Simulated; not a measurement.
# Mg: crystal structure

Mg in the tetragonal space group I4/mmm, with a = 3.641 Å and c = 3.406 Å. This is the relaxed structure, by r²SCAN.

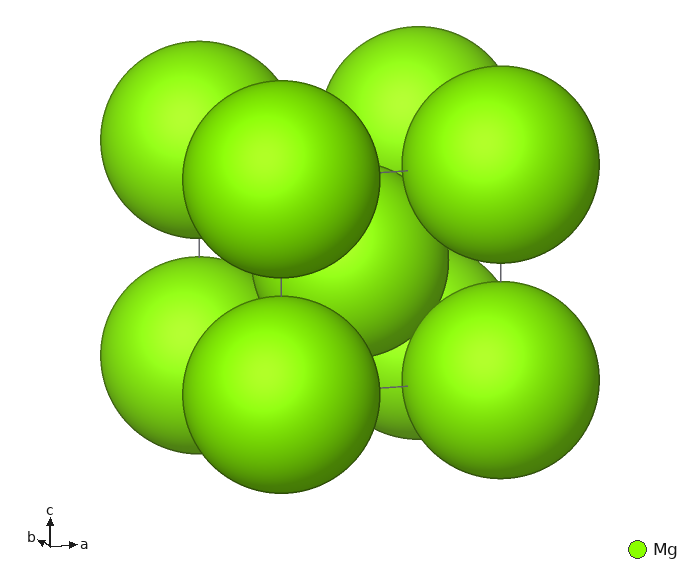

Balls are drawn so that nearest neighbours touch.

Each Mg has eight Mg neighbours, 3.09 Å away, at the corners of a cube. Two more follow at 3.41 Å.

The conventional cell holds 2 formula units in 45.1 Å³, which makes a density of 1.79 g/cm³. This is not the usual form of Mg, which has the space group P6₃/mmc.

Run time: 3.2 s on 4 threads of AMD EPYC 9R45 (Zen 5), shared host (cell relaxation, r2SCAN, Mg, 1 atom, k-mesh 16×16×16, cutoff 500 eV).
